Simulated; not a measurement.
The system is Selenium, space group P3_121.

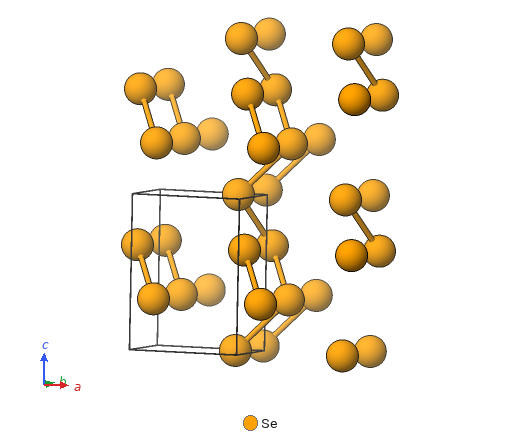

The structure (selenium orange). Bonds to atoms that aren't drawn are left out. 2×2×2 cells are drawn. Some periodic images of atoms are drawn too.

```
Se
1.0
     4.59488    0.00000    0.00000
    -2.29744    3.97928    0.00000
     0.00000    0.00000    5.03346
Se
3
Cartesian
  0.9878 0.0000 1.6778
  -0.4939 0.8555 3.3556
  1.8035 3.1238 0.0000
```

Level of theory: DFT PBE, scalar-relativistic, plane waves, PAW. Settings: cutoff 420 eV, 9×9×6 k-mesh, Gaussian occupations, smearing width 0.01 eV, band mesh 12×12×8, V/V0 1.03. Semilocal functionals usually give gaps that are too small, and light masses that are too light along with them. Spin–orbit coupling is left out, which can shift and split bands of the heavier elements.

Question: Predict the electronic bands.

The 48 valence electrons fill 24 bands exactly, which allows a gap. The path shows an indirect gap of 1.10 eV (valence top at L, conduction bottom at H). The least direct gap is 1.30 eV.

The electronic bands at the labelled points (eV, zero at the Fermi level of the run; v1 is the highest filled band, c1 the lowest empty one):

| point | v4 | v3 | v2 | v1 | c1 | c2 | c3 | c4 |
| --- | --- | --- | --- | --- | --- | --- | --- | --- |
| Γ | -3.91 | -2.38 | -2.38 | -0.83 | 1.47 | 1.47 | 1.82 | 5.23 |
| M | -3.54 | -3.04 | -2.25 | -1.36 | 1.53 | 1.96 | 3.26 | 5.28 |
| K | -3.01 | -3.01 | -2.99 | -1.71 | 2.36 | 2.36 | 3.04 | 5.58 |
| Γ | -3.91 | -2.38 | -2.38 | -0.83 | 1.47 | 1.47 | 1.82 | 5.23 |
| A | -3.79 | -1.82 | -1.82 | -1.43 | 0.86 | 0.91 | 0.91 | 6.08 |
| L | -4.46 | -2.00 | -1.57 | -0.54 | 1.04 | 2.08 | 2.44 | 5.83 |
| H | -4.91 | -1.36 | -0.78 | -0.78 | 0.56 | 2.24 | 2.24 | 6.07 |
| A | -3.79 | -1.82 | -1.82 | -1.43 | 0.86 | 0.91 | 0.91 | 6.08 |
| jump to L | -4.46 | -2.00 | -1.57 | -0.54 | 1.04 | 2.08 | 2.44 | 5.83 |
| M | -3.54 | -3.04 | -2.25 | -1.36 | 1.53 | 1.96 | 3.26 | 5.28 |
| jump to H | -4.91 | -1.36 | -0.78 | -0.78 | 0.56 | 2.24 | 2.24 | 6.07 |
| K | -3.01 | -3.01 | -2.99 | -1.71 | 2.36 | 2.36 | 3.04 | 5.58 |

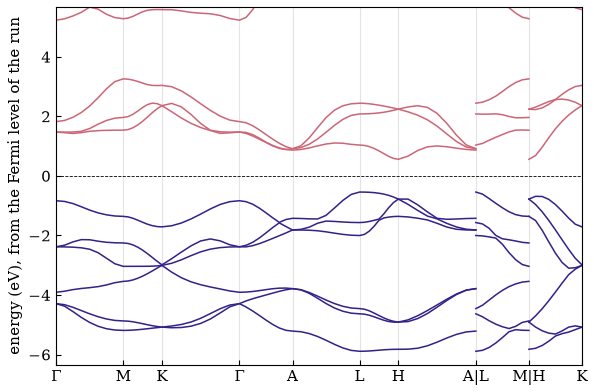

Electronic bands along the path; lines of filled and empty bands in two colours.

Wall times in the study that this comes from, which may hold more runs than are used here (PBE, Se, 3 atoms, cutoff 420 eV), all on 4 threads of Arm Neoverse V2, shared host:

| run | k-mesh | dense mesh | runs | wall time |
| --- | --- | --- | --- | --- |
| SCF | 6×6×4 | – | 1 | 1.5 s |
| cell relaxation | 9×9×6 | – | 9 | 6.7 to 26 s each |
| SCF, dense-mesh levels and bands, from a saved state | 9×9×6 | 12×12×8 | 6 | 7.4 to 9.9 s each |
| SCF and states at listed k-points, from a saved state | 9×9×6 | – | 16 | 3 to 12 s each |

[Launcher and loader lines and one remark on files are left out of these logs.]

[Logs are printed without paths, hosts, clocks, repeated set-up lines and the standing remarks that a program may print on its own settings, such as how far it seeks lower states.]

[Hosts, paths, dates, database ids (printed as entryN), source tags and the programs' standing remarks are cut or masked in the printed files.]
